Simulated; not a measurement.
# A breaking trace: 2-atom Au bridge, between Au (111) faces with pyramids, part 3 of 9

When does the contact break, and what does it conduct before?

The experiment to be reproduced. Chains of single gold atoms pulled in an STM with a force sensor at low temperature conduct close to 1 G0 and break at 1.5 ± 0.3 nN (Rubio-Bollinger et al., Phys. Rev. Lett. (2001), arXiv:cond-mat/0105277).

DFT PBE, plane waves, PAW; relaxation of a junction, electrodes held but for their tips (the session's first sound run).

So far, conductance of the junction (G₀): step 3 (transmission, displacement 0 Å) 0.921.

**5. Transmission between the leads, displacement 0.3 Å**

This step: DFT PBE, plane waves, PAW; transmission of a junction between electrodes.

The transmission is computed for this geometry in the same way.

The input, input.yaml:

```yaml
crystal:
  lattice:
    - [8.8246926292, 0.0, 0.0]
    - [4.4123463146, 7.6424079975, 0.0]
    - [0.0, 0.0, 29.521968648]
  atoms:
    - { symbol: Au, position: [0.722222222, 0.722222222, 0.0] }
    - { symbol: Au, position: [0.722222222, 0.055555556, 0.0] }
    - { symbol: Au, position: [0.722222222, 0.388888889, 0.0] }
    - { symbol: Au, position: [0.055555556, 0.722222222, 0.0] }
    - { symbol: Au, position: [0.055555556, 0.055555556, 0.0] }
    - { symbol: Au, position: [0.055555556, 0.388888889, 0.0] }
    - { symbol: Au, position: [0.388888889, 0.722222222, 0.0] }
    - { symbol: Au, position: [0.388888889, 0.055555556, 0.0] }
    - { symbol: Au, position: [0.388888889, 0.388888889, 0.0] }
    - { symbol: Au, position: [0.833333333, 0.833333333, 0.081355588] }
    - { symbol: Au, position: [0.833333333, 0.166666667, 0.081355588] }
    - { symbol: Au, position: [0.833333333, 0.5, 0.081355588] }
    - { symbol: Au, position: [0.166666667, 0.833333333, 0.081355588] }
    - { symbol: Au, position: [0.166666667, 0.166666667, 0.081355588] }
    - { symbol: Au, position: [0.166666667, 0.5, 0.081355588] }
    - { symbol: Au, position: [0.5, 0.833333333, 0.081355588] }
    - { symbol: Au, position: [0.5, 0.166666667, 0.081355588] }
    - { symbol: Au, position: [0.5, 0.5, 0.081355588] }
    - { symbol: Au, position: [0.944444444, 0.944444444, 0.162711176] }
    - { symbol: Au, position: [0.944444444, 0.277777778, 0.162711176] }
    - { symbol: Au, position: [0.944444444, 0.611111111, 0.162711176] }
    - { symbol: Au, position: [0.277777778, 0.944444444, 0.162711176] }
    - { symbol: Au, position: [0.277777778, 0.277777778, 0.162711176] }
    - { symbol: Au, position: [0.277777778, 0.611111111, 0.162711176] }
    - { symbol: Au, position: [0.611111111, 0.944444444, 0.162711176] }
    - { symbol: Au, position: [0.611111111, 0.277777778, 0.162711176] }
    - { symbol: Au, position: [0.611111111, 0.611111111, 0.162711176] }
    - { symbol: Au, position: [0.3911585666, 0.3911751389, 0.2397785588] }
    - { symbol: Au, position: [0.7175452224, 0.3912187271, 0.2398039878] }
    - { symbol: Au, position: [0.3911766958, 0.717612103, 0.2397905865] }
    - { symbol: Au, position: [0.5001501566, 0.499996523, 0.3174098782] }
    - { symbol: Au, position: [0.5022888992, 0.4998166978, 0.4108480802] }
    - { symbol: Au, position: [0.4977111008, 0.5001833022, 0.5077963318] }
    - { symbol: Au, position: [0.4998498434, 0.500003477, 0.6012345338] }
    - { symbol: Au, position: [0.6088414334, 0.6088248611, 0.6788658532] }
    - { symbol: Au, position: [0.2824547776, 0.6087812729, 0.6788404242] }
    - { symbol: Au, position: [0.6088233042, 0.282387897, 0.6788538255] }
    - { symbol: Au, position: [0.388888889, 0.388888889, 0.755933236] }
    - { symbol: Au, position: [0.388888889, 0.722222222, 0.755933236] }
    - { symbol: Au, position: [0.388888889, 0.055555556, 0.755933236] }
    - { symbol: Au, position: [0.722222222, 0.388888889, 0.755933236] }
    - { symbol: Au, position: [0.722222222, 0.722222222, 0.755933236] }
    - { symbol: Au, position: [0.722222222, 0.055555556, 0.755933236] }
    - { symbol: Au, position: [0.055555556, 0.388888889, 0.755933236] }
    - { symbol: Au, position: [0.055555556, 0.722222222, 0.755933236] }
    - { symbol: Au, position: [0.055555556, 0.055555556, 0.755933236] }
    - { symbol: Au, position: [0.5, 0.5, 0.837288824] }
    - { symbol: Au, position: [0.5, 0.833333333, 0.837288824] }
    - { symbol: Au, position: [0.5, 0.166666667, 0.837288824] }
    - { symbol: Au, position: [0.833333333, 0.5, 0.837288824] }
    - { symbol: Au, position: [0.833333333, 0.833333333, 0.837288824] }
    - { symbol: Au, position: [0.833333333, 0.166666667, 0.837288824] }
    - { symbol: Au, position: [0.166666667, 0.5, 0.837288824] }
    - { symbol: Au, position: [0.166666667, 0.833333333, 0.837288824] }
    - { symbol: Au, position: [0.166666667, 0.166666667, 0.837288824] }
    - { symbol: Au, position: [0.611111111, 0.611111111, 0.918644412] }
    - { symbol: Au, position: [0.611111111, 0.944444444, 0.918644412] }
    - { symbol: Au, position: [0.611111111, 0.277777778, 0.918644412] }
    - { symbol: Au, position: [0.944444444, 0.611111111, 0.918644412] }
    - { symbol: Au, position: [0.944444444, 0.944444444, 0.918644412] }
    - { symbol: Au, position: [0.944444444, 0.277777778, 0.918644412] }
    - { symbol: Au, position: [0.277777778, 0.611111111, 0.918644412] }
    - { symbol: Au, position: [0.277777778, 0.944444444, 0.918644412] }
    - { symbol: Au, position: [0.277777778, 0.277777778, 0.918644412] }
kpoints:
  mp_grid: { grid: [4, 4, 1] }
scf:
  occupations: { method: fermi_dirac, width: 0.1 }
hamiltonian:
  xc: pbe
output:
  transmission:
    leads: [[55, 0]]
    e_range: [-0.42, 0.42]
    de: 0.035
    kmesh: [4, 4]
  write_potential: true
  write_density: true
  volumetric_format: npy
```

Started as:

```console
$ dft run input.yaml --threads 16 --pin off --max-ram 61440MiB --backend cuda --events-out ev --progress --plain --runs-dir out --max-vram 78GiB
```

Numbers of over 12 decimals in the logs are rounded to 6 here.

What it wrote:

```text
[...]
Crystal: 64 atoms, lattice volume = 1991.018 Å³
Basis set: ecut = 420 eV, 38973 PW (Γ)
Bands: 730, of which v1, the nominal top of the filled ones, is band 608 counted from 1 (607 counted from 0)
Symmetry: 2 space group operations
[...]
k-points: 10 of 16
[...]
SCF iter   1: F=—  HF=-841545.369412 eV  |F-HF|=—  |Δ(HF+E_count)|=         —  Δρ=4.61e-3  dr2=1.85e1  ethr=1.77e-3  ⟨swp⟩=6.0  Hψ=27660  notcnv=0  defer=537
[...]
SCF iter   9: F=-841544.746115 eV  HF=-841544.746115 eV  |F-HF|=1.46e-8  |Δ(HF+E_count)|=   4.77e-9  Δρ=1.13e-6  dr2=3.82e-8  ethr=8.22e-12  ⟨swp⟩=15.5  Hψ=34725  notcnv=0
SCF 1 converged in 9 iterations: F = -841544.746115 eV  dr2 = 3.82e-8
[...]
transmission: 53 of 440 steps passed
transmission: 106 of 440 steps passed
[...]
transmission: 440 of 440 steps passed
[...]
SCF converged after 9 iterations
[...]
--- Transmission ---
  basis      : 595 plane waves across, 44 finite elements along
  points     : 10, standing for a mesh of 4 x 4
  on the GPU : 10 of these points
[...]
filled         : 7.8 meV over the level at which it is neutral
    channels       : 7.562500e0 a spin
[...]
junction   : crystal 0 to crystal 0, -0.50 to 26.62 Å
    transmission   : 9.197394e-1 a spin
[...]
resistance     : 8.3892e-3 Ω µm² beyond half of each lead's own
```

Elapsed: 2.4 min, on 1 × NVIDIA GB200 with 16 threads of Arm Neoverse V2, shared host; peak memory 9 GiB.

Numbers from this step:

```yaml
energy_at_zero_smearing: -841544.3554 eV
transmission_at_the_energy_nearest_the_fermi_level_one_spin: 0.9197
step_of_the_lead_s_hamiltonian: 40.1 meV
conductance_of_the_junction: 0.9140 G₀
```

The transmission, one spin by energy, zero at the Fermi level:

```
energy (eV)  transmission, one spin
     -0.420                   0.878
     -0.350                   0.950
     -0.315                   0.980
     -0.280                   0.977
     -0.210                   0.956
     -0.175                   0.948
     -0.105                   0.933
     -0.035                   0.918
      0.000                   0.920
      0.035                   0.909
      0.105                   0.906
      0.175                   0.909
      0.210                   0.833
      0.280                   0.677
      0.350                   0.693
      0.420                   0.740
```

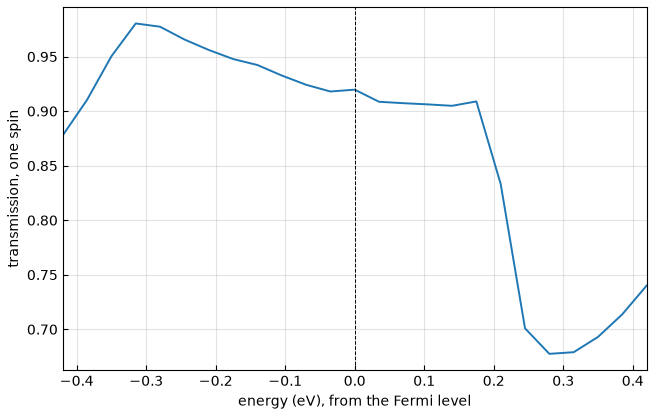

Transmission, one spin, plotted against energy.

The conductance is 0.914 G₀. The conductance is 0.99 times that of the last run that gave one. The lead's Hamiltonian steps by 40.1 meV, which the program calls too much for a lead. The largest term of the program's error estimate is 28 %, from the k-mesh.

**6. Relaxing the junction, displacement 0.6 Å**

This step: DFT PBE, plane waves, PAW; relaxation of a junction, electrodes held but for their tips.

The electrodes are moved to a displacement of 0.6 Å, starting from the last relaxed geometry, with the added length put in thirds behind each tip atom and into one gap between the tips; the free atoms then relax.

The cell differs from the one that the last finished run ended in (c 29.522 → 29.822 Å).

The input, input.yaml:

```yaml
crystal:
  lattice:
    - [8.8246926292, 0.0, 0.0]
    - [4.4123463146, 7.6424079975, 0.0]
    - [0.0, 0.0, 29.821968648]
  atoms:
    - { symbol: Au, position: [0.722222222, 0.722222222, 0.0] }
    - { symbol: Au, position: [0.722222222, 0.055555556, 0.0] }
    - { symbol: Au, position: [0.722222222, 0.388888889, 0.0] }
    - { symbol: Au, position: [0.055555556, 0.722222222, 0.0] }
    - { symbol: Au, position: [0.055555556, 0.055555556, 0.0] }
    - { symbol: Au, position: [0.055555556, 0.388888889, 0.0] }
    - { symbol: Au, position: [0.388888889, 0.722222222, 0.0] }
    - { symbol: Au, position: [0.388888889, 0.055555556, 0.0] }
    - { symbol: Au, position: [0.388888889, 0.388888889, 0.0] }
    - { symbol: Au, position: [0.833333333, 0.833333333, 0.080537175] }
    - { symbol: Au, position: [0.833333333, 0.166666667, 0.080537175] }
    - { symbol: Au, position: [0.833333333, 0.5, 0.080537175] }
    - { symbol: Au, position: [0.166666667, 0.833333333, 0.080537175] }
    - { symbol: Au, position: [0.166666667, 0.166666667, 0.080537175] }
    - { symbol: Au, position: [0.166666667, 0.5, 0.080537175] }
    - { symbol: Au, position: [0.5, 0.833333333, 0.080537175] }
    - { symbol: Au, position: [0.5, 0.166666667, 0.080537175] }
    - { symbol: Au, position: [0.5, 0.5, 0.080537175] }
    - { symbol: Au, position: [0.944444444, 0.944444444, 0.161074351] }
    - { symbol: Au, position: [0.944444444, 0.277777778, 0.161074351] }
    - { symbol: Au, position: [0.944444444, 0.611111111, 0.161074351] }
    - { symbol: Au, position: [0.277777778, 0.944444444, 0.161074351] }
    - { symbol: Au, position: [0.277777778, 0.277777778, 0.161074351] }
    - { symbol: Au, position: [0.277777778, 0.611111111, 0.161074351] }
    - { symbol: Au, position: [0.611111111, 0.944444444, 0.161074351] }
    - { symbol: Au, position: [0.611111111, 0.277777778, 0.161074351] }
    - { symbol: Au, position: [0.611111111, 0.611111111, 0.161074351] }
    - { symbol: Au, position: [0.391158567, 0.391175139, 0.237366459] }
    - { symbol: Au, position: [0.717545222, 0.391218727, 0.237391632] }
    - { symbol: Au, position: [0.391176696, 0.717612103, 0.237378366] }
    - { symbol: Au, position: [0.500150157, 0.499996523, 0.317570063] }
    - { symbol: Au, position: [0.502288899, 0.499816698, 0.410068305] }
    - { symbol: Au, position: [0.497711101, 0.500183302, 0.509394519] }
    - { symbol: Au, position: [0.499849843, 0.500003477, 0.601892761] }
    - { symbol: Au, position: [0.608841433, 0.608824861, 0.682096366] }
    - { symbol: Au, position: [0.282454778, 0.608781273, 0.682071193] }
    - { symbol: Au, position: [0.608823304, 0.282387897, 0.682084459] }
    - { symbol: Au, position: [0.388888889, 0.388888889, 0.758388474] }
    - { symbol: Au, position: [0.388888889, 0.722222222, 0.758388474] }
    - { symbol: Au, position: [0.388888889, 0.055555556, 0.758388474] }
    - { symbol: Au, position: [0.722222222, 0.388888889, 0.758388474] }
    - { symbol: Au, position: [0.722222222, 0.722222222, 0.758388474] }
    - { symbol: Au, position: [0.722222222, 0.055555556, 0.758388474] }
    - { symbol: Au, position: [0.055555556, 0.388888889, 0.758388474] }
    - { symbol: Au, position: [0.055555556, 0.722222222, 0.758388474] }
    - { symbol: Au, position: [0.055555556, 0.055555556, 0.758388474] }
    - { symbol: Au, position: [0.5, 0.5, 0.838925649] }
    - { symbol: Au, position: [0.5, 0.833333333, 0.838925649] }
    - { symbol: Au, position: [0.5, 0.166666667, 0.838925649] }
    - { symbol: Au, position: [0.833333333, 0.5, 0.838925649] }
    - { symbol: Au, position: [0.833333333, 0.833333333, 0.838925649] }
    - { symbol: Au, position: [0.833333333, 0.166666667, 0.838925649] }
    - { symbol: Au, position: [0.166666667, 0.5, 0.838925649] }
    - { symbol: Au, position: [0.166666667, 0.833333333, 0.838925649] }
    - { symbol: Au, position: [0.166666667, 0.166666667, 0.838925649] }
    - { symbol: Au, position: [0.611111111, 0.611111111, 0.919462825] }
    - { symbol: Au, position: [0.611111111, 0.944444444, 0.919462825] }
    - { symbol: Au, position: [0.611111111, 0.277777778, 0.919462825] }
    - { symbol: Au, position: [0.944444444, 0.611111111, 0.919462825] }
    - { symbol: Au, position: [0.944444444, 0.944444444, 0.919462825] }
    - { symbol: Au, position: [0.944444444, 0.277777778, 0.919462825] }
    - { symbol: Au, position: [0.277777778, 0.611111111, 0.919462825] }
    - { symbol: Au, position: [0.277777778, 0.944444444, 0.919462825] }
    - { symbol: Au, position: [0.277777778, 0.277777778, 0.919462825] }
kpoints:
  mp_grid: { grid: [2, 2, 1] }
scf:
  occupations: { method: fermi_dirac, width: 0.1 }
hamiltonian:
  xc: pbe
relax:
  constraints:
    - { sites: [0, 1, 2, 3, 4, 5, 6, 7, 8, 9, 10, 11, 12, 13, 14, 15, 16, 17, 18, 19, 20, 21, 22, 23, 24, 25, 26, 37, 38, 39, 40, 41, 42, 43, 44, 45, 46, 47, 48, 49, 50, 51, 52, 53, 54, 55, 56, 57, 58, 59, 60, 61, 62, 63] }
  f_tol: 0.05
  max_steps: 45
```

What it wrote:

```text
[...]
Crystal: 64 atoms, lattice volume = 2011.250 Å³
Basis set: ecut = 420 eV, 39309 PW (Γ), exchange–correlation on 120×120×400 points (8 copies of the dense FFT grid, shifted against one another)
Bands: 730, of which v1, the nominal top of the filled ones, is band 608 counted from 1 (607 counted from 0)
Symmetry: 2 space group operations
[...]
k-points: 4
[...]
- { symbol: Au, position: [0.388889, 0.055555556, -1.7187499568114412e-10] }
    - { symbol: Au, position: [0.388888889, 0.388889, -1.7187499568114412e-10] }
    - { symbol: Au, position: [0.833333, 0.833333, 0.080537] }
    - { symbol: Au, position: [0.833333333, 0.166667, 0.080537] }
    - { symbol: Au, position: [0.833333, 0.5, 0.080537] }
[...]
- { symbol: Au, position: [0.944444, 0.277778, 0.919463] }
    - { symbol: Au, position: [0.277777778, 0.611111, 0.919463] }
    - { symbol: Au, position: [0.277778, 0.944444, 0.919463] }
    - { symbol: Au, position: [0.277778, 0.277778, 0.919463] }
[key lines of the parts left out:]
SCF converged after 6 iterations
```

Run time: 4.9 s. Hardware: 1 × NVIDIA GB200 with 16 threads; peak memory 1.6 GiB; 14 s of CPU time.

The steps of the relaxation:

```
step  energy less that of the first step (eV)  largest force component (eV/Å)
   1                                   0.0000                          0.3641
   2                                  -0.0268                          0.0577
   3                                  -0.0295                          0.0311
```

Forces are held to the 2 operations that the run works with; a distortion that breaks them can't arise in this run.

The atoms that moved most (Å):

```
atom      dx      dy      dz  length
Au34   0.001   0.000   0.057   0.057
Au31  -0.001   0.000  -0.057   0.057
Au33   0.015  -0.001   0.023   0.027
Au32  -0.015   0.001  -0.023   0.027
Au35  -0.007  -0.004  -0.012   0.015
Au28   0.007   0.004   0.012   0.015
Au37   0.000   0.008  -0.012   0.014
Au30   0.000  -0.008   0.012   0.014
```

The largest force component on a free atom ends at 0.031 eV/Å, under the limit of 0.05. The apex atoms end 8.59 Å apart, and their nearest bridge atoms lie at 2.79 Å (Au–Au) and 2.79 Å (Au–Au).

(Continued in part 4 of 9.)

[Logs are printed without paths, hosts, clocks, repeated set-up lines and the standing remarks that a program may print on its own settings, such as how far it seeks lower states.]

[Hosts, paths, dates, database ids (printed as entryN), source tags and the programs' standing remarks are cut or masked in the printed files.]
